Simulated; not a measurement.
## Li2Se: single-point calculation

The run: single-point calculation of Li2Se (3 atoms in the cell). Method and program: DFT, PBE, plane waves, PAW, no spin polarisation.

The structure derives from an entry of the Crystallography Open Database.

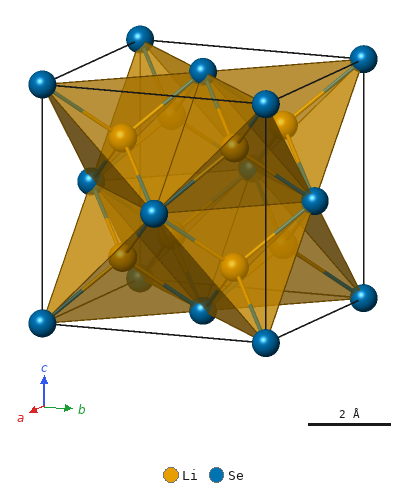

*The input geometry (polyhedral view of the cell 4 times as large as that of the calculation, set on its symmetry axes, seen slightly off an axis; polyhedra are completed across the faces of the cell). An atom can appear more than once, as a periodic image.*

Input
```yaml
crystal:
  lattice:
    - [0.0, 3.0024997683, 3.0024997683]
    - [3.0024997683, 0.0, 3.0024997683]
    - [3.0024997683, 3.0024997683, 0.0]
  atoms:
    - { symbol: Li, position: [0.25, 0.25, 0.25] }
    - { symbol: Li, position: [0.75, 0.75, 0.75] }
    - { symbol: Se, position: [0.0, 0.0, 0.0] }
basis:
  ecutwfc: "250 eV"
  ecutrho_ratio: 4
kpoints:
  mp_grid: { grid: [10, 10, 10] }
hamiltonian:
  xc: pbe
scf:
  occupations: { method: gaussian, width: 0.05 }
  lower_state_search: "off"
  mixing: { algorithm: broyden, beta: 0.1 }
output:
  forces: true
  stress: true
```

Command:
```bash
dft run input.yaml --threads 4 --pin off --max-ram 9216MiB --backend cpu --events-out ev --progress --plain --runs-dir out
```

The program's output
```
Warning: basis.ecutwfc = 250 eV is below the records' recommended 420 eV, and the density's cutoff is lower with it unless basis.ecutrho_ratio is high enough to keep the records' density cutoff: compare with a run at a higher cutoff
Warning: basis.ecutrho_ratio = 4 (ecutrho = 1000 eV) is below the records' recommended 1680 eV
Engine: dft, aarch64-unknown-linux-gnu
Pseudopotentials: kind: paw
Pseudopotential: Li, paw, valence charge 3, recommended cutoff 420 eV (normal), Li.paw
Pseudopotential: Se, paw, valence charge 16, recommended cutoff 420 eV (normal), Se.paw
Functional definition: PBE
  parameter kappa = 0.804
  parameter beta = 0.06672455060314922
  exchange = pbe_x(kappa = kappa, mu = beta*pi^2/3)
  correlation = pbe_c(beta = beta)
Crystal: 3 atoms, lattice volume = 54.135 Å³
Basis set: ecut = 250 eV, 531 PW (Γ), exchange–correlation on 48×48×48 points (8 copies of the dense FFT grid, shifted against one another)
Bands: 15, of which v1, the nominal top of the filled ones, is band 11 counted from 1 (10 counted from 0)
Symmetry: 48 space group operations
Space group: Fm-3m (ITA 225), of the structure as read, at distance tolerance 3.8e-5 Å
k-points: 47 of 1000
Non-local potential: Li, projectors of the file, l = 0: 3, l = 1: 2, l = 2: 1
Non-local potential: Se, projectors of the file, l = 0: 2, l = 1: 2, l = 2: 3, l = 3: 1
PAW form: soft (Blöchl's): semilocal exchange-correlation on the pseudo side does not see the compensation charge
PAW one-centre angular grid: Li, 110 points (default); XC on 64 Gauss nodes
PAW one-centre angular grid: Se, 590 points (default); XC on 64 Gauss nodes
Initial density: superposition of atomic densities (neutral atoms: chi_scale 0, normalization atom), corrected by the library's trained network
Initial wavefunctions: pseudopotential atomic-orbital guess
Functional: x = pbe(κ = 0.804, μ = 0.2195149727645171), c = pbe(β = 0.06672455060314922)
SCF iter   1: F=—  HF=-5881.854901 eV  |F-HF|=—  |Δ(HF+E_count)|=         —  Δρ=1.06e-3  dr2=1.03e-4  ethr=1.77e-3  ⟨swp⟩=3.1  Hψ=3076  notcnv=0
preconditioner: auto → none  [insulator: Δε(μ)=2.997 eV  Ē_g=10.416 eV  σ=0.050 eV  W_gap=1.00  n_scr=14 (ndim 8)  ℏωp=14.3 eV  f_vac=0.049  D(μ)=0.00/eV (n_scr^D=0)  ε∞_Penn≈2.9]
SCF iter   2: F=—  HF=-5881.841554 eV  |F-HF|=—  |Δ(HF+E_count)|=   1.33e-2  Δρ=1.08e-3  dr2=2.82e-4  ethr=4.68e-7  ⟨swp⟩=2.0  Hψ=1598  notcnv=0  κ⁻¹=1.0e0(r=1)
SCF iter   3: F=—  HF=-5881.844775 eV  |F-HF|=—  |Δ(HF+E_count)|=   3.22e-3  Δρ=1.07e-3  dr2=2.32e-4  ethr=4.68e-7  ⟨swp⟩=2.0  Hψ=1222  notcnv=0  κ⁻¹=2.6e-4(r=2)
SCF iter   4: F=—  HF=-5881.831612 eV  |F-HF|=—  |Δ(HF+E_count)|=   1.32e-2  Δρ=9.56e-4  dr2=1.96e-4  ethr=4.68e-7  ⟨swp⟩=2.0  Hψ=1227  notcnv=0  κ⁻¹=2.1e-4(r=3)
SCF iter   5: F=—  HF=-5881.828161 eV  |F-HF|=—  |Δ(HF+E_count)|=   3.45e-3  Δρ=9.16e-4  dr2=1.78e-4  ethr=4.68e-7  ⟨swp⟩=2.0  Hψ=1222  notcnv=0  κ⁻¹=7.2e-5(r=4)
SCF iter   6: F=—  HF=-5881.808227 eV  |F-HF|=—  |Δ(HF+E_count)|=   1.99e-2  Δρ=3.81e-5  dr2=1.03e-6  ethr=4.68e-7  ⟨swp⟩=4.1  Hψ=2214  notcnv=0  κ⁻¹=4.1e-7(r=5)
SCF iter   7: F=—  HF=-5881.808226 eV  |F-HF|=—  |Δ(HF+E_count)|=   9.93e-8  Δρ=1.31e-5  dr2=3.42e-8  ethr=4.55e-10  ⟨swp⟩=2.7  Hψ=2414  notcnv=0  κ⁻¹=2.8e-7(r=6)
SCF iter   8: F=-5881.808226 eV  HF=-5881.808226 eV  |F-HF|=8.23e-9  |Δ(HF+E_count)|=   8.42e-7  Δρ=3.08e-6  dr2=6.77e-9  ethr=1.55e-10  ⟨swp⟩=4.0  Hψ=2258  notcnv=0
SCF 1 converged in 8 iterations: F = -5881.808226 eV  dr2 = 6.77e-9
  greatest PAW one-centre occupation: 0.999 electrons in one spin orbital (limit 2), on the Se atom at site 2 (counted from 0), in its partial waves of l = 2
SCF converged after 8 iterations
Stability not checked: this state was not tested for a lower state beside it, because the mixer in use, unlike msr1, does not test its closes by its own steps (another_mixer; see scf.mixing.algorithm and scf.lower_state_search)
Free energy (F): -5881.808226 eV
Harris-Foulkes:  -5881.808226 eV  (|F-HF|=8.23e-9)
Internal energy: -5881.808226 eV  (E = F + TS)
E sigma→0 (E₀):  -5881.808226 eV
Fermi energy:    4.884837 eV
--- Per-component energies (eV) ---
  E_band       = -598.978804
  E_kinetic    = 164.614657
  E_local      = -3023.746421  (includes V_loc(G=0)·N_el)
  E_nonlocal   = -652.292613
  E_hartree    = 1434.369802
  E_xc         = -127.206749
  E_vxc        = -127.843595  (∫ρ·V_xc dr)
  E_paw        = -1963.196310  (= ΣΔE_a)
  E_vpaw       = 171.558256  (= ΣTr[D̂ρ^β])
  E_aug_tail   = -0.014387  (compensation charges beyond the density's cutoff)
  E_ewald      = -1714.336204
  E_smearing   = -0.000000  (= −TS)
  E_closure    = 0.000000  (closes the sum)
  Σ components = -5881.808226   (vs F -5881.808226, Δ=0.00e0)
--- Forces (eV/Å), atoms counted from 1 ---
  atom   1  Li    -0.00000000    -0.00000000     0.00000000
  atom   2  Li    -0.00000000    -0.00000000     0.00000000
  atom   3  Se    -0.00000000     0.00000000    -0.00000000
  max |Σ_I F_I| component: 2.78e-17 eV/Å
--- Stress (GPa, compression-positive) ---
       -0.090093       0.000000      -0.000000
        0.000000      -0.090093       0.000000
       -0.000000       0.000000      -0.090093
  P = ⅓ Tr σ = -0.0901 GPa (-0.901 kbar)
```

Summary

```json
{"quantity": "outcome", "value": "converged"}
{"quantity": "space group (tolerance 0.01 Å)", "value": "Fm-3m (225)"}
{"quantity": "electrons treated", "value": "22"}
{"quantity": "free energy", "value": "−5881.8082 eV"}
{"quantity": "Fermi energy", "value": "4.885 eV"}
{"quantity": "pressure", "value": "−0.09 GPa"}
{"quantity": "largest force (length of the vector)", "value": "under 0.001 eV/Å"}
{"quantity": "hardware", "value": "4 threads of Arm Neoverse V1, 24 GiB of memory available, shared host"}
{"quantity": "wall time", "value": "0.54 s (CPU time 1.6 s)"}
{"quantity": "peak memory", "value": "0.28 GiB"}
```

Settings chosen away from the usual ones: scf.lower_state_search = "off", scf.mixing.algorithm = "broyden", scf.mixing.beta = 0.1, basis.ecutwfc = "250 eV". These settings are looser than, or depart from, a standard set-up, so the numbers are not reference values for this system. Warnings of the run: the cutoff is below the recommended one.
